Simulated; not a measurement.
AlGa3N4: single-point calculation

System: AlGa3N4 (8 atoms in the cell).
Method: DFT PBE, scalar-relativistic, plane waves, PAW, PAW set soft_1, no spin polarisation.

The structure derives from a Materials Project entry. Figures and captions count atoms from 1; the log counts them from 0 in places.

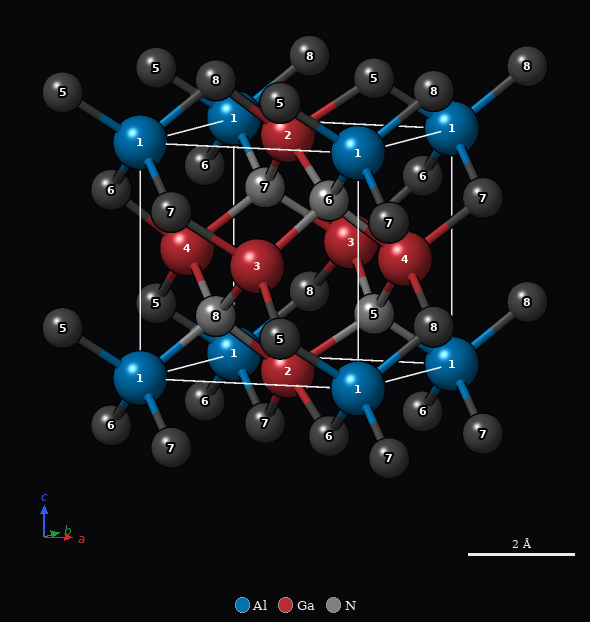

*The input geometry (ball-and-stick view of the cell of the calculation, seen slightly off an axis; neighbours outside the cell are drawn fainter; atoms are numbered from 1 in the order of the input). An atom can appear more than once, as a periodic image.*

Near neighbours in the periodic cell (some may lie outside the picture): Al has 4 N at 1.90 to 1.92 Å; Ga has 4 N at 1.91 to 2.04 Å; N has 1 Al at 1.90 to 1.92 Å and 3 Ga at 1.91 to 2.04 Å.

**Input**
```yaml
crystal:
  lattice:
    - [4.5114408776, 0.0, 0.0]
    - [0.0, 4.5114408776, 0.0]
    - [0.0, 0.0, 4.5114408776]
  atoms:
    - { symbol: Al, position: [-4.692e-07, -1.6191e-06, 0.001967964] }
    - { symbol: Ga, position: [0.4629163833, 0.4999996443, 0.001159013] }
    - { symbol: Ga, position: [0.5370833754, -9.535e-07, 0.5005055463] }
    - { symbol: Ga, position: [-2.763e-07, 0.4999995231, 0.5005064661] }
    - { symbol: "N", position: [0.7540025329, 0.743154911, 0.2297222205] }
    - { symbol: "N", position: [0.7575587433, 0.2532972332, 0.7629819201] }
    - { symbol: "N", position: [0.242445885, 0.7684106298, 0.7412787974] }
    - { symbol: "N", position: [0.2459963192, 0.2351492356, 0.2514194251] }
basis:
  ecutwfc: 520.0
kpoints:
  mp_grid: { grid: [6, 6, 6] }
hamiltonian:
  xc: pbe
  pseudopotentials: { kind: paw, paw: { folder: soft_1 } }
scf:
  occupations: { method: gaussian, width: 0.05 }
output:
  forces: true
  stress: true
  eigenvalues: true
  write_density: true
  write_potential: true
  elf: true
  volumetric_format: npy
```

Hardware: 2 threads of Arm Neoverse N1, 98 GiB of memory available, shared host.

Launched with:
```bash
dft run input.yaml --threads 2 --pin off --max-ram 4096MiB --backend cpu --events-out ev --progress --plain --runs-dir out
```

**What the program printed**
```
Engine: dft, aarch64-unknown-linux-gnu
Pseudopotentials: kind: paw
Pseudopotential: Al, paw, valence charge 3, recommended cutoff 420 eV (normal), [file]
Pseudopotential: Ga, paw, valence charge 13, recommended cutoff 420 eV (normal), [file]
Pseudopotential: N, paw, valence charge 5, recommended cutoff 420 eV (normal), [file]
Functional definition: PBE
  parameter kappa = 0.804
  parameter beta = 0.06672455060314922
  exchange = pbe_x(kappa = kappa, mu = beta*pi^2/3)
  correlation = pbe_c(beta = beta)
Crystal: 8 atoms, lattice volume = 91.822 Å³
Basis set: ecut = 520 eV, 2517 PW (Γ), exchange–correlation on 72×72×72 points (8 copies of the dense FFT grid, shifted against one another)
Bands: 39, of which v1, the nominal top of the filled ones, is band 31 counted from 1 (30 counted from 0)
Symmetry: 1 space group operations
Space group: P1 (ITA 1), of the structure as read, at distance tolerance 4.5e-5 Å
k-points: 112 of 216 (time reversal used)
Non-local potential: Al, projectors of the file, l = 0: 2, l = 1: 2, l = 2: 1
Non-local potential: Ga, projectors of the file, l = 0: 2, l = 1: 2, l = 2: 3, l = 3: 1
Non-local potential: N, projectors of the file, l = 0: 2, l = 1: 2, l = 2: 1
PAW form: soft (Blöchl's): semilocal exchange-correlation on the pseudo side does not see the compensation charge
PAW one-centre angular grid: Al, 110 points (default); XC on 64 Gauss nodes
PAW one-centre angular grid: Ga, 590 points (default); XC on 64 Gauss nodes
PAW one-centre angular grid: N, 110 points (default); XC on 64 Gauss nodes
Initial density: superposition of atomic densities (chi_scale 0.1, normalization cell, long waves kept (reshape's long-wave potential 0.04 eV rms))
Initial wavefunctions: pseudopotential atomic-orbital guess
Functional: x = pbe(κ = 0.804, μ = 0.2195149727645171), c = pbe(β = 0.06672455060314922)
SCF iter   1: F=—  HF=-13430.815522 eV  |F-HF|=—  |Δ(HF+E_count)|=         —  Δρ=1.15e-1  dr2=1.12e1  ethr=3.10e-3  ⟨swp⟩=6.5  Hψ=16758  notcnv=0
preconditioner: auto → Resta (q_TF=auto, 2.555 Å⁻¹)  ε∞=4.4  [insulator: Δε(μ)=2.908 eV  Ē_g=16.478 eV  σ=0.050 eV  W_gap=1.00  n_scr=26 (ndim 8)  ℏωp=30.5 eV  f_vac=0.000  D(μ)=0.00/eV (n_scr^D=0)  ε∞_Penn≈4.4]
SCF iter   2: F=—  HF=-13427.912709 eV  |F-HF|=—  |Δ(HF+E_count)|=    2.90e0  Δρ=4.69e-2  dr2=1.09e0  ethr=3.10e-3  ⟨swp⟩=2.9  Hψ=9689  notcnv=0  defer=371
SCF iter   3: F=—  HF=-13427.708007 eV  |F-HF|=—  |Δ(HF+E_count)|=   2.05e-1  Δρ=1.92e-2  dr2=2.42e-1  ethr=1.75e-3  ⟨swp⟩=2.0  Hψ=4530  notcnv=0  defer=371
SCF iter   4: F=—  HF=-13427.675748 eV  |F-HF|=—  |Δ(HF+E_count)|=   3.23e-2  Δρ=2.96e-3  dr2=9.04e-3  ethr=3.90e-4  ⟨swp⟩=3.0  Hψ=7993  notcnv=0  defer=371
SCF iter   5: F=—  HF=-13427.674009 eV  |F-HF|=—  |Δ(HF+E_count)|=   1.74e-3  Δρ=2.70e-3  dr2=3.43e-3  ethr=1.46e-5  ⟨swp⟩=2.0  Hψ=7980  notcnv=0  defer=371
SCF iter   6: F=—  HF=-13427.675456 eV  |F-HF|=—  |Δ(HF+E_count)|=   1.45e-3  Δρ=1.09e-3  dr2=5.99e-4  ethr=5.53e-6  ⟨swp⟩=2.7  Hψ=7597  notcnv=0  defer=371
SCF iter   7: F=—  HF=-13427.675726 eV  |F-HF|=—  |Δ(HF+E_count)|=   2.70e-4  Δρ=2.48e-4  dr2=3.51e-5  ethr=9.66e-7  ⟨swp⟩=2.0  Hψ=6931  notcnv=0  defer=371
SCF iter   8: F=—  HF=-13427.675741 eV  |F-HF|=—  |Δ(HF+E_count)|=   1.53e-5  Δρ=4.63e-5  dr2=1.74e-6  ethr=5.66e-8  ⟨swp⟩=2.0  Hψ=7836  notcnv=0  defer=371
SCF iter   9: F=—  HF=-13427.675742 eV  |F-HF|=—  |Δ(HF+E_count)|=   5.25e-8  Δρ=1.09e-5  dr2=1.14e-7  ethr=2.80e-9  ⟨swp⟩=2.0  Hψ=7468  notcnv=0  defer=371
SCF iter  10: F=-13427.675742 eV  HF=-13427.675742 eV  |F-HF|=1.07e-9  |Δ(HF+E_count)|=   1.70e-9  Δρ=2.71e-6  dr2=5.24e-9  ethr=1.61e-10  ⟨swp⟩=13.7  Hψ=28094  notcnv=0
SCF 1 converged in 10 iterations: F = -13427.675742 eV  dr2 = 5.24e-9
  greatest PAW one-centre occupation: 0.995 electrons in one spin orbital (limit 2), on the Ga atom at site 1 (counted from 0), in its partial waves of l = 2
```

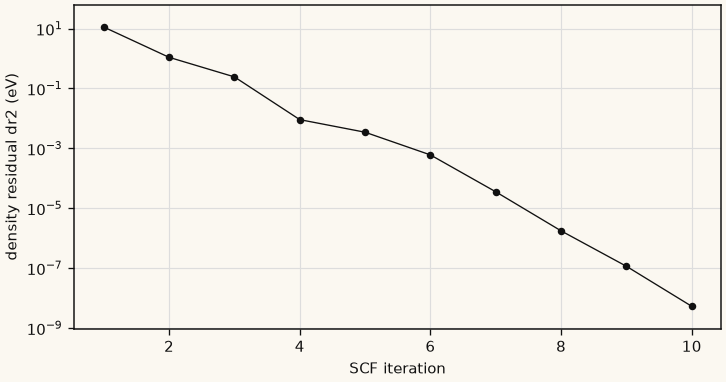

*Convergence of the self-consistent field: density residual dr2 against the SCF iteration.*

The residual falls at every step.

```
SCF converged after 10 iterations
Free energy (F): -13427.675742 eV
Harris-Foulkes:  -13427.675742 eV  (|F-HF|=1.07e-9)
Internal energy: -13427.675742 eV  (E = F + TS)
E sigma→0 (E₀):  -13427.675742 eV
Fermi energy:    9.682737 eV
--- Per-component energies (eV) ---
  E_band       = -34.992185
  E_kinetic    = 873.795261
  E_local      = -4941.194201  (includes V_loc(G=0)·N_el)
  E_nonlocal   = -118.918918
  E_hartree    = 2990.890083
  E_xc         = -464.458800
  E_vxc        = -497.739340  (∫ρ·V_xc dr)
  E_paw        = -6971.523708  (= ΣΔE_a)
  E_vpaw       = -1332.713643  (= ΣTr[D̂ρ^β])
  E_aug_tail   = -0.000068  (compensation charges beyond the density's cutoff)
  E_ewald      = -4796.265391
  E_smearing   = -0.000000  (= −TS)
  E_closure    = -0.000000  (closes the sum)
  Σ components = -13427.675742   (vs F -13427.675742, Δ=0.00e0)
--- Forces (eV/Å), atoms counted from 1 ---
  atom   1  Al    -0.00080914    -0.00737498    -0.25645437
  atom   2  Ga     1.45037346     0.13425539    -0.39166979
  atom   3  Ga    -1.45045696    -0.08248734    -0.17854996
  atom   4  Ga     0.00102021    -0.00307557    -0.16932641
  atom   5  N      0.07947484     0.22870821     0.33638178
  atom   6  N     -0.10616545    -0.00344251     0.14176898
  atom   7  N      0.15417667    -0.21973752     0.36377285
  atom   8  N     -0.12761334    -0.04685220     0.15407159
  max |Σ_I F_I| component: 6.51e-6 eV/Å
--- Stress (GPa, compression-positive) ---
       -0.760402       0.982600      -0.088768
        0.982598       0.341013      -0.010951
       -0.088762      -0.010879       0.277317
  P = ⅓ Tr σ = -0.0474 GPa (-0.474 kbar)
--- Band table (eV; the first three rows and the last of 112) ---
  k-point 0: bands = ["-6.8536", "-5.7710", "-5.7208", "-5.7151", "-4.6064", "-4.5935", "-4.5925", "-4.5790", "-4.5198", "-4.5093", "-4.4050", "-4.3877", "-4.3863", "-4.3829", "-4.3548", "-4.3187", "-2.9101", "-2.9081", "-2.8459", "2.7215", "2.7365", "3.4499", "6.2315", "6.2485", "6.2688", "6.2872", "6.3228", "6.3417", "8.5552", "8.6067", "8.6599", "10.7056", "11.9578", "11.9780", "12.0185", "14.9051", "14.9239", "17.0007", "19.0055"]
  k-point 1: bands = ["-6.7491", "-5.7772", "-5.7406", "-5.7213", "-4.6038", "-4.5922", "-4.5775", "-4.5642", "-4.5107", "-4.5019", "-4.4288", "-4.4190", "-4.3880", "-4.3828", "-4.3577", "-4.3237", "-3.1749", "-2.8562", "-2.8010", "2.8478", "2.9971", "3.6316", "5.9835", "6.0058", "6.0142", "6.0609", "6.3876", "6.4594", "7.8695", "8.3896", "8.4847", "11.4736", "12.2679", "12.5283", "12.5823", "15.1205", "15.3865", "17.2623", "18.7796"]
  k-point 2: bands = ["-6.4735", "-5.8666", "-5.7578", "-5.7306", "-4.5834", "-4.5762", "-4.5602", "-4.5262", "-4.4979", "-4.4869", "-4.4699", "-4.4553", "-4.3939", "-4.3777", "-4.3615", "-4.3385", "-3.7271", "-2.7482", "-2.7142", "3.1465", "3.4396", "4.2713", "5.3513", "5.5480", "5.5639", "5.6093", "6.6135", "6.7685", "6.8808", "7.9352", "8.0161", "12.6673", "12.9900", "13.7902", "13.8422", "15.5914", "16.3956", "17.2603", "18.3264"]
  k-point 111: bands = ["-6.0389", "-5.8751", "-5.8693", "-5.8217", "-4.6052", "-4.5919", "-4.5917", "-4.5423", "-4.5134", "-4.4464", "-4.4462", "-4.4137", "-4.3552", "-4.3551", "-4.3233", "-3.4505", "-3.3959", "-3.3953", "-2.9919", "1.9052", "1.9241", "1.9615", "2.5303", "7.6060", "7.6442", "7.6828", "7.8801", "7.9447", "7.9561", "7.9975", "8.0621", "13.3005", "13.3019", "13.3916", "14.6613", "17.2022", "17.2785", "17.2927", "17.6650"]
```

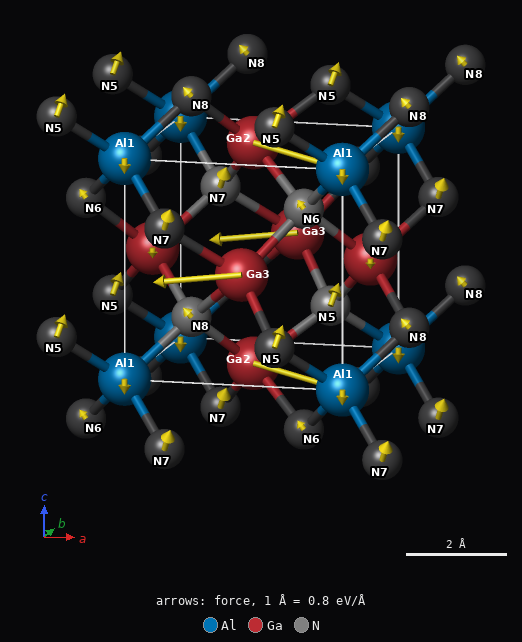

*Forces on the atoms as yellow arrows (ball-and-stick view of the cell of the calculation, seen slightly off an axis; neighbours outside the cell are drawn fainter; atoms are numbered from 1 in the order of the input).*

The largest act on Ga2 (1.51 eV/Å); Ga3 (1.46 eV/Å). The geometry is not a stationary point of this energy.

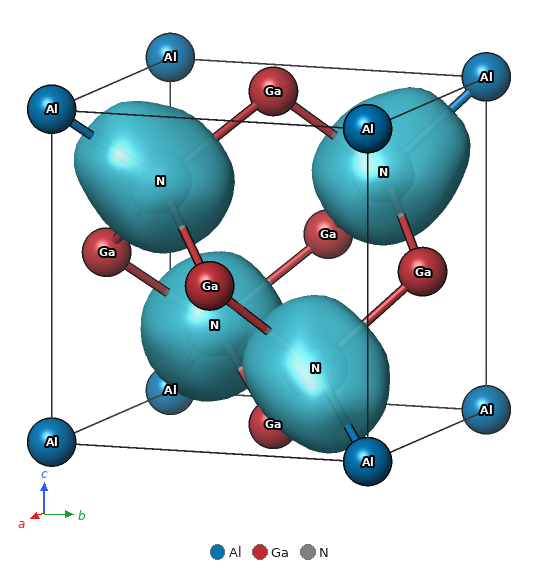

*Isosurface of the electron localisation function at 0.65 (cyan), seen slightly off an axis. Core shells and regions of very low density are left out. Sticks mark near contacts. The outline is the cell set on symmetry axes.*

Values along the shortest contacts: Ga–N (1.91 Å): the ELF is about 0.50 at the midpoint. The fields are those of the smooth PAW valence density.

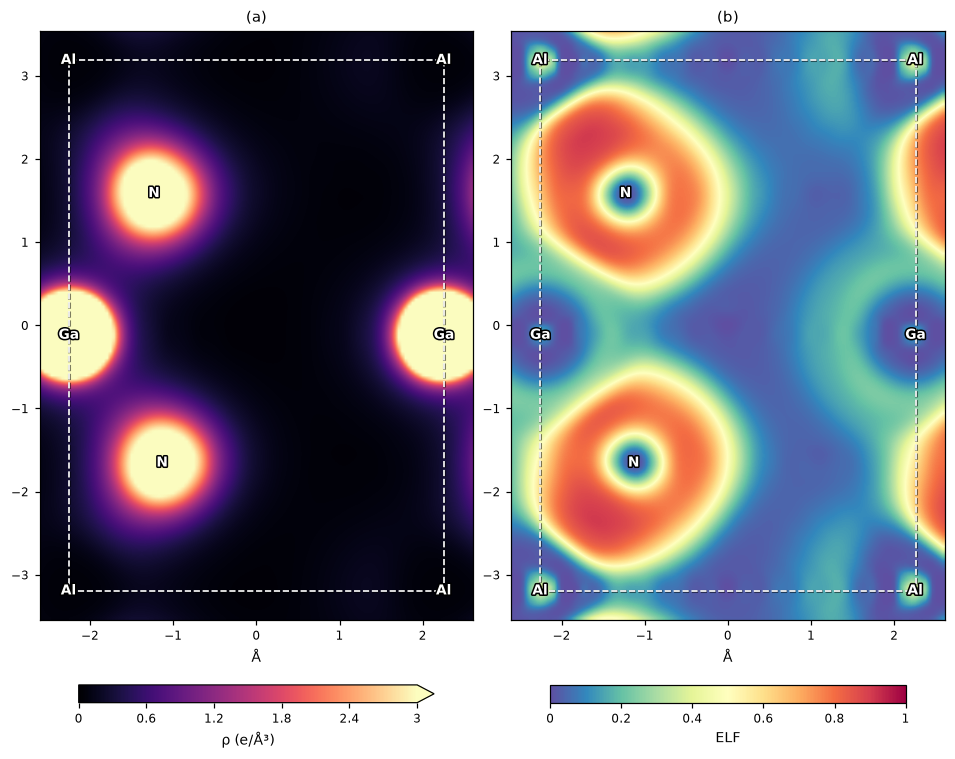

*(a) valence pseudo-density; (b) ELF on the (11̄0) plane of the conventional cell.*

The section cuts through Al, Ga and N sites. Al–N (1.90 Å): ρ at the midpoint is about 0.68 e/Å³; the ELF peaks at about 0.90 between the atoms, which marks a polar covalent bond. Ga–N (1.91 Å): ρ at the midpoint is about 0.79 e/Å³; the ELF is about 0.50 at the midpoint. Ga–N (2.00 Å): ρ at the midpoint is about 0.66 e/Å³; the ELF is about 0.45 at the midpoint. Away from the nuclei the density in this plane falls to 0.04 e/Å³ at its lowest.

**Results in brief**

| quantity | value |
| --- | --- |
| outcome | converged |
| space group (tolerance 0.01 Å) | P1 (1) |
| electrons treated | 62 |
| free energy | −13427.6757 eV |
| Fermi energy | 9.683 eV |
| gap on the k-point mesh | 2.05 eV |
| pressure | −0.05 GPa |
| largest force (length of the vector) | 1.508 eV/Å |
| wall time | 76 s (CPU time 2.5 min) |
| peak memory | 0.62 GiB |
